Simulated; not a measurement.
## Run report: IrRu, single-point calculation

- system: IrRu (R-3m, 2 atoms in the cell)
- method: DFT, r2SCAN, PAW with the program's default frozen-core files, scalar-relativistic, spin-polarised

The structure derives from a Materials Project entry. It belongs to a series of runs on one base structure; here: total moment held at 0 μB, PAW files.

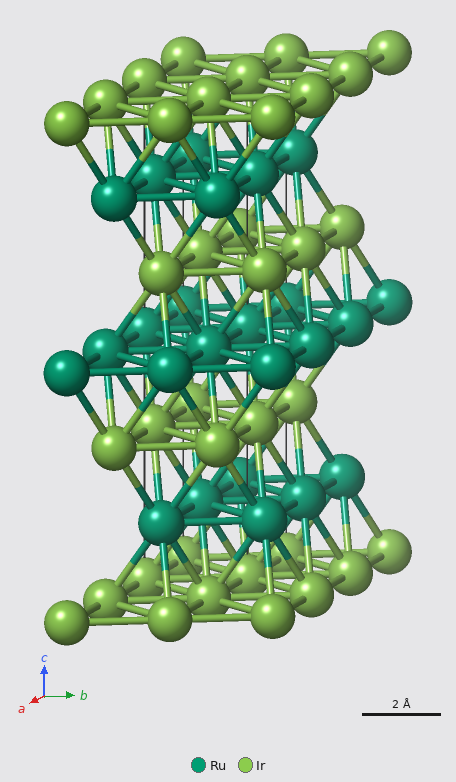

Fig. 1: The input geometry (ball-and-stick view of the cell 3 times as large as that of the calculation, set on its symmetry axes, repeated 3 × 2 × 1, seen slightly off an axis).

Input
```yaml
crystal:
  lattice:
    - [1.3481429083, 0.778350671, 4.4257826307]
    - [-1.3481429083, 0.778350671, 4.4257826307]
    - [0.0, -1.556701342, 4.4257826307]
  atoms:
    - { symbol: Ru, position: [0.5, 0.5, 0.5] }
    - { symbol: Ir, position: [0.0, 0.0, 0.0] }
magnetization:
  spin_polarized: true
  initial_magnetization: 0.0
  spin_locking: { lock_magnetization: hard }
kpoints:
  mp_grid: { grid: [17, 17, 17] }
scf:
  occupations: { method: fermi_dirac, width: 0.1 }
  lower_state_search: "off"
hamiltonian:
  xc: r2scan
  pseudopotentials: { kind: paw }
output:
  forces: true
  stress: true
  eigenvalues: true
  write_density: true
  write_potential: true
  elf: true
  volumetric_format: npy
```

Launched with:
```bash
dft run input.yaml --threads 1 --pin off --max-ram 3072MiB --backend cpu --events-out ev --progress --plain --runs-dir out
```

What the program printed
```
Warning: output.stress: scf.convergence.dr2_threshold = 1e-7 eV (the SCF's general default) is looser than the 2e-10 eV advised for a printed stress (1e-10 eV for each atom of the cell: 2). What an SCF threshold leaves in a stress goes as its square root, and in the free energy as the threshold itself, and one threshold admits the most on a small cell: of the crystals measured, under no hybrid functional and no lock of the moments, on runs that ended without the residual-converged pass, on stresses that held no estimate of that error, the worst erred by over 100 MPa in a component at 1e-7 eV an atom and by under 5 at 1e-10. Set scf.convergence.dr2_threshold to 2e-10 eV or tighter. The threshold is an SCF's pass mark: one that does not reach it within its budget of iterations ends unconverged, or closes short of it on a stop that the run arms, and scf.convergence.dr2_threshold's page says what that costs each kind of run
basis.fft_grid_basis auto: the FFT boxes are laid along the combinations [[1, -1, 0], [0, 1, 0], [0, -1, 1]] of the cell's own vectors, 2.696, 4.692 and 2.696 Å long. The dense box has 20×36×20 points. Along the cell's own vectors, as sized, it would have 36×36×36, 3.24 times as many. Of the 12 symmetry operations that the crystal satisfies within crystal.symmetry.tolerance (time reversal apart; of a slab, those that keep its plane) the dense box along the cell's own vectors carries 12, and the one as laid loses 8 of those. basis.fft_grid_basis: typed keeps the cell's own vectors: state it where this run's energies or levels are differenced outside the engine with another run's, or held beside a run that keeps those vectors. Those combinations have planes normal to reciprocal vector 3, as the cell's own vectors have. Each planar average written beside output.write_density, output.write_potential has a row for each plane of the box: 20. The volumetric files lie along those combinations, not along the cell's own vectors: a cube or XSF file states them, and fields.json those of NumPy files.
Engine: dft, x86_64-unknown-linux-gnu
Pseudopotentials: kind: paw
Pseudopotential: Ru, paw, valence charge 16, recommended cutoff 500 eV (meta_gga), Ru.paw
Pseudopotential: Ir, paw, valence charge 17, recommended cutoff 500 eV (meta_gga), Ir.paw
Functional definition: r2SCAN
  parameter k0 = 0.174
  parameter k1 = 0.065
  parameter a1 = 4.9479
  exchange = r2scan_x(k0 = k0, k1 = k1, a1 = a1)
  correlation = r2scan_c
Crystal: 2 atoms, lattice volume = 27.865 Å³
Basis set: ecut = 500 eV, 683 PW (Γ), FFT grids on a1−a2, a2, −a2+a3, exchange–correlation on 80×144×80 points (64 copies of the dense FFT grid, shifted against one another)
Bands: 21, of which v1, the nominal top of the filled ones, is band 17 counted from 1 (16 counted from 0)
Symmetry: 12 space group operations
Space group: R-3m (ITA 166), of the structure as read, at distance tolerance 3.0e-5 Å
k-points: 489 of 4913
Non-local potential: Ru, projectors of the file, l = 0: 3, l = 1: 2, l = 2: 2, l = 3: 1
Non-local potential: Ir, projectors of the file, l = 0: 3, l = 1: 2, l = 2: 2, l = 3: 1
PAW form: soft (Blöchl's): semilocal exchange-correlation on the pseudo side does not see the compensation charge
PAW frozen core: Ru, regenerated for the run's functional (the file was generated under x = pbe(κ = 0.804, μ = 0.2195149727645171), c = pbe(β = 0.06672455060314922))
PAW frozen core: Ir, regenerated for the run's functional (the file was generated under x = pbe(κ = 0.804, μ = 0.2195149727645171), c = pbe(β = 0.06672455060314922))
PAW one-centre angular grid: Ru, 590 points (default); XC on 160 Gauss nodes
PAW one-centre angular grid: Ir, 590 points (default); XC on 160 Gauss nodes
Initial density: superposition of atomic densities (chi_scale 0.1, normalization cell)
Initial wavefunctions: pseudopotential atomic-orbital guess
Functional: x = r2scan, c = r2scan; τ floored in thin density (d = 2e-4 eV/Å³)
SCF iter   1: F=—  HF=-17840.507495 eV  |F-HF|=—  |Δ(HF+E_count)|=         —  Δρ=6.65e-2 (↑6.65e-2 ↓6.65e-2)  dr2=8.52e0  dr2_τ=1.16e-1  dr2_m=0.00e0  M=0.000 μB ∫|m|=0.000 μB  β_m=0.30  ethr=3.10e-3  ⟨swp⟩=4.5  Hψ=40182  notcnv=0
preconditioner: auto → none  [metal: Δε(μ)=0.012 eV  Ē_g=8.385 eV  σ=0.100 eV  W_gap=0.03  n_scr=8 (ndim 8)  ℏωp=29.0 eV  f_vac=0.000  D(μ)=1.49/eV (n_scr^D=16)  sad-step TF]
SCF iter   2: F=—  HF=-17839.551477 eV  |F-HF|=—  |Δ(HF+E_count)|=   9.56e-1  Δρ=2.78e-2 (↑2.78e-2 ↓2.78e-2)  dr2=9.03e-1  dr2_τ=4.76e-2  dr2_m=0.00e0  M=0.000 μB ∫|m|=0.000 μB  β_m=0.37  ethr=3.10e-3  ⟨swp⟩=2.6  Hψ=20637  notcnv=0
SCF iter   3: F=—  HF=-17839.491932 eV  |F-HF|=—  |Δ(HF+E_count)|=   5.95e-2  Δρ=1.57e-2 (↑1.57e-2 ↓1.57e-2)  dr2=5.48e-1  dr2_τ=1.64e-2  dr2_m=0.00e0  M=0.000 μB ∫|m|=0.000 μB  β_m=0.35  ethr=2.74e-3  ⟨swp⟩=2.4  Hψ=17378  notcnv=0
SCF iter   4: F=—  HF=-17839.469839 eV  |F-HF|=—  |Δ(HF+E_count)|=   2.21e-2  Δρ=8.75e-3 (↑8.75e-3 ↓8.75e-3)  dr2=9.92e-2  dr2_τ=2.11e-3  dr2_m=0.00e0  M=0.000 μB ∫|m|=0.000 μB  β_m=0.45  ethr=1.66e-3  ⟨swp⟩=2.0  Hψ=12785  notcnv=0
SCF iter   5: F=—  HF=-17839.477133 eV  |F-HF|=—  |Δ(HF+E_count)|=   7.29e-3  Δρ=2.82e-3 (↑2.82e-3 ↓2.82e-3)  dr2=1.71e-2  dr2_τ=4.46e-4  dr2_m=0.00e0  M=0.000 μB ∫|m|=0.000 μB  β_m=0.45  ethr=3.01e-4  ⟨swp⟩=1.3  Hψ=13591  notcnv=0
SCF iter   6: F=—  HF=-17839.476986 eV  |F-HF|=—  |Δ(HF+E_count)|=   1.47e-4  Δρ=8.64e-4 (↑8.64e-4 ↓8.64e-4)  dr2=1.01e-3  dr2_τ=1.19e-5  dr2_m=0.00e0  M=0.000 μB ∫|m|=0.000 μB  β_m=0.65  ethr=5.19e-5  ⟨swp⟩=1.0  Hψ=10271  notcnv=0
SCF iter   7: F=—  HF=-17839.477159 eV  |F-HF|=—  |Δ(HF+E_count)|=   1.73e-4  Δρ=3.53e-4 (↑3.53e-4 ↓3.53e-4)  dr2=2.84e-4  dr2_τ=1.80e-6  dr2_m=0.00e0  M=0.000 μB ∫|m|=0.000 μB  β_m=0.60  ethr=3.05e-6  ⟨swp⟩=1.5  Hψ=10598  notcnv=0
SCF iter   8: F=—  HF=-17839.477155 eV  |F-HF|=—  |Δ(HF+E_count)|=   3.92e-6  Δρ=4.83e-5 (↑4.83e-5 ↓4.83e-5)  dr2=5.51e-6  dr2_τ=1.32e-8  dr2_m=0.00e0  M=0.000 μB ∫|m|=0.000 μB  β_m=0.80  ethr=8.61e-7  ⟨swp⟩=1.0  Hψ=10269  notcnv=0
SCF iter   9: F=—  HF=-17839.477152 eV  |F-HF|=—  |Δ(HF+E_count)|=   2.50e-6  Δρ=1.80e-5 (↑1.80e-5 ↓1.80e-5)  dr2=7.63e-7  dr2_τ=1.03e-8  dr2_m=0.00e0  M=0.000 μB ∫|m|=0.000 μB  β_m=0.89  ethr=1.67e-8  ⟨swp⟩=1.7  Hψ=12143  notcnv=0
SCF iter  10: F=-17839.477152 eV  HF=-17839.477152 eV  |F-HF|=7.28e-11  |Δ(HF+E_count)|=   4.35e-8  Δρ=1.08e-6 (↑1.08e-6 ↓1.08e-6)  dr2=2.43e-10  dr2_τ=6.45e-11  dr2_m=0.00e0  M=0.000 μB ∫|m|=0.000 μB  ethr=3.03e-10  ⟨swp⟩=6.8  Hψ=61835  notcnv=0
SCF 1 converged in 10 iterations: F = -17839.477152 eV  dr2 = 2.43e-10
  greatest PAW one-centre occupation: 1.000 electrons in one spin orbital (limit 2), on the Ir atom at site 1 (counted from 0), in its partial waves of l = 0
```

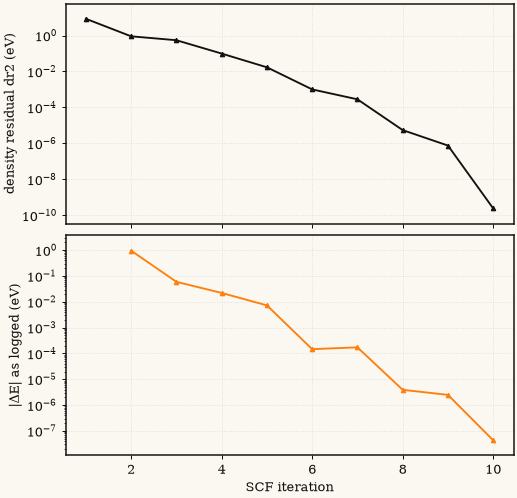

Fig. 2: Convergence of the self-consistent field: density residual dr2 and size of the energy change against the SCF iteration. The residual falls at every step.

```
SCF converged after 10 iterations
Stability checked in part: among states of this total moment the steps that led to this state did not find it unstable. No probe was made; neither looks for a lower state of another moment (fixed_total_moment; see scf.lower_state_search)
Magnetization: 0.0000 μB (16.5000 up, 16.5000 down)
Absolute magnetization: 0.0000 μB (∫|ρ↑−ρ↓|)
Spin contamination: 0.0000 ħ² per cell (⟨S²⟩ above its minimum at these occupations)
Per-site moments (μB) at R_I (Å): [(0.0, 1.1122178993381477), (0.0, 1.1122178993381477)]
Free energy (F): -17839.477152 eV
Harris-Foulkes:  -17839.477152 eV  (|F-HF|=7.28e-11)
Internal energy: -17839.419054 eV  (E = F + TS)
E sigma→0 (E₀):  -17839.448103 eV
Entropy (-TS):   -0.058098 eV (-29.049 meV/atom)
Fermi energy:    24.279629 (↑ 24.279629, ↓ 24.279629) eV
--- Per-component energies (eV) ---
  E_band       = -174.817519
  E_kinetic    = 1136.786416
  E_local      = -2334.715184  (includes V_loc(G=0)·N_el)
  E_nonlocal   = 417.092886
  E_hartree    = 817.416592
  E_xc         = -439.537966
  E_vxc        = -600.202755  (∫ρ·V_xc dr)
  E_paw        = -12728.584161  (= ΣΔE_a)
  E_vpaw       = -468.068864  (= ΣTr[D̂ρ^β])
  E_aug_tail   = 0.000098  (compensation charges beyond the density's cutoff)
  E_vtau       = 39.456905  (kinetic-family band-sum trace: ∫τ·v_τ [+ j·A + Jᵃ·Aᵃ] dr)
  E_ewald      = -4707.249886
  E_core_change = -0.627849  (= ΣΔE_core)
  E_smearing   = -0.058098  (= −TS)
  E_closure    = -0.000000  (closes the sum)
  Σ components = -17839.477152   (vs F -17839.477152, Δ=0.00e0)
--- Forces (eV/Å), atoms counted from 1 ---
  atom   1  Ru     0.00000000     0.00000000     0.00000000
  atom   2  Ir     0.00000000     0.00000000    -0.00000000
  max |Σ_I F_I| component: 8.41e-30 eV/Å
--- Stress (GPa, compression-positive) ---
       -1.069397       0.000000       0.000000
        0.000000      -1.069397      -0.000000
        0.000000      -0.000000      -2.927103
  P = ⅓ Tr σ = -1.6886 GPa (-16.886 kbar)
--- Band table (eV; the first three rows and the last of 978) ---
  k-point 0 ↑: bands = ["-70.5008", "-50.9400", "-26.7685", "-26.4166", "-26.4166", "-20.1647", "-19.6692", "-19.6692", "14.0643", "17.1797", "20.4956", "20.4956", "20.9981", "21.2791", "21.2791", "23.6181", "23.6181", "24.4247", "25.6736", "25.6736", "33.4102"]
  k-point 1 ↑: bands = ["-70.4990", "-50.9360", "-26.7644", "-26.4408", "-26.4224", "-20.1622", "-19.6979", "-19.6759", "14.2157", "17.2994", "20.3890", "20.6045", "21.0512", "21.1749", "21.3502", "23.4843", "23.6396", "23.7404", "25.6153", "26.5178", "33.3704"]
  k-point 2 ↑: bands = ["-70.4937", "-50.9245", "-26.7526", "-26.5096", "-26.4388", "-20.1551", "-19.7795", "-19.6951", "14.6548", "17.6387", "20.1045", "20.8209", "20.9190", "21.2772", "21.5504", "22.7120", "23.2800", "23.7190", "25.4516", "27.8293", "33.3016"]
  k-point 488 ↓: bands = ["-70.4989", "-50.9368", "-26.7374", "-26.4408", "-26.4221", "-20.2099", "-19.6984", "-19.6770", "15.4526", "17.8859", "20.0639", "20.4965", "20.9647", "21.0052", "21.8976", "22.0435", "23.3050", "23.4355", "24.2610", "24.4343", "39.2416"]
```

File rho_z.tsv
```
# z_ang	rho[e/angstrom^3]	rho_spin[e/angstrom^3]
# format = dft-planar-average/11
# lattice	1.348142908	0.778350671	4.425782631
# lattice	-1.348142908	0.778350671	4.425782631
# lattice	0.000000000	-1.556701342	4.425782631
# sites	2
# site	44	0.000000000	0.000000000	6.638673946
# site	77	0.000000000	0.000000000	0.000000000
0.000000	1.329656e0	0.000000e0
0.234579	1.306934e0	0.000000e0
0.469157	1.240940e0	0.000000e0
0.703736	1.148422e0	0.000000e0
0.938315	1.064814e0	0.000000e0
1.172894	1.027660e0	0.000000e0
1.407472	1.055545e0	0.000000e0
1.642051	1.135506e0	0.000000e0
1.876630	1.230967e0	0.000000e0
2.111209	1.302973e0	0.000000e0
2.345787	1.328803e0	0.000000e0
2.580366	1.302973e0	0.000000e0
2.814945	1.230967e0	0.000000e0
3.049523	1.135506e0	0.000000e0
3.284102	1.055545e0	0.000000e0
3.518681	1.027660e0	0.000000e0
3.753260	1.064814e0	0.000000e0
3.987838	1.148422e0	0.000000e0
4.222417	1.240940e0	0.000000e0
4.456996	1.306934e0	0.000000e0
```

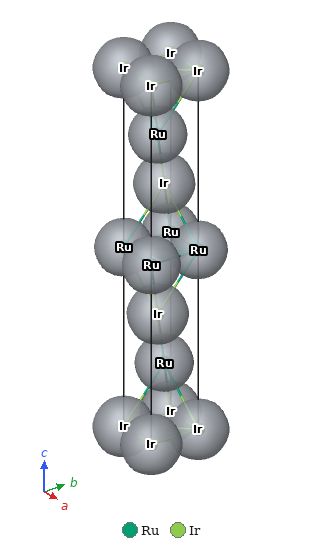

Fig. 3: Isosurface of the valence charge density (pseudo) at 0.6 e/Å³ (grey), seen slightly off an axis. Sticks mark near contacts. The outline is the cell set on symmetry axes. At this value the density breaks into separate islands; it holds about 80 % of the electrons treated as valence (semicore included). It is pinched off along the Ru–Ru (2.70 Å), Ir–Ir (2.70 Å) and Ir–Ru (2.71 Å) contacts. On the grid the lowest density along these lines, outside the cores, is 0.39 e/Å³ (Ru–Ru, 2.70 Å), 0.46 e/Å³ (Ir–Ir, 2.70 Å) and 0.41 e/Å³ (Ir–Ru, 2.71 Å). The fields are those of the smooth PAW valence density.

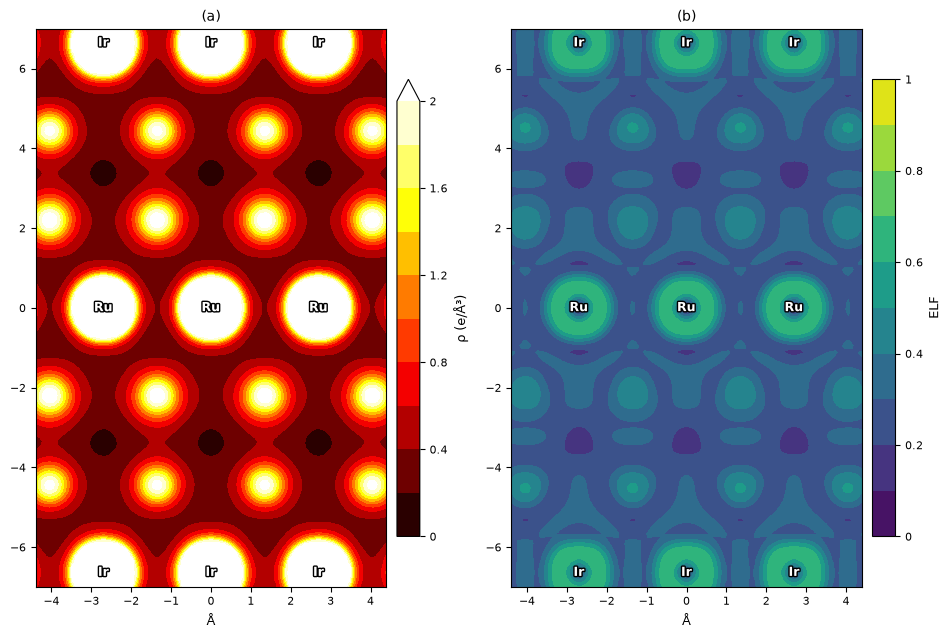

Fig. 4: (a) valence charge density (pseudo); (b) ELF on the (010) plane of the conventional cell. Ru–Ru (2.70 Å): ρ at the midpoint is about 0.38 e/Å³; the ELF is about 0.30 at the midpoint (no localised pair between them). Away from the nuclei the density in this plane falls to 0.18 e/Å³ at its lowest. The strong features right at Ru and Ir lie inside the PAW spheres (semicore, d or f shells) and say nothing about bonding.

Summary

| quantity | value |
| --- | --- |
| outcome | converged |
| space group (tolerance 0.01 Å) | R-3m (166) |
| electrons treated | 33 |
| free energy | −17839.4772 eV |
| Fermi energy | 24.280 eV |
| net moment of the cell | 0.00 μB |
| integrated absolute moment | 0.00 μB |
| pressure | −1.69 GPa |
| largest force (length of the vector) | under 0.001 eV/Å |
| hardware | 1 thread of AMD EPYC (Zen 4), 16 GiB of memory available, shared host |
| wall time | 31 s |
| peak memory | 0.76 GiB |

Remarks

The program warns: the SCF threshold is looser than advised for the printed stress. Spin–orbit coupling is left out, which matters for Ir.
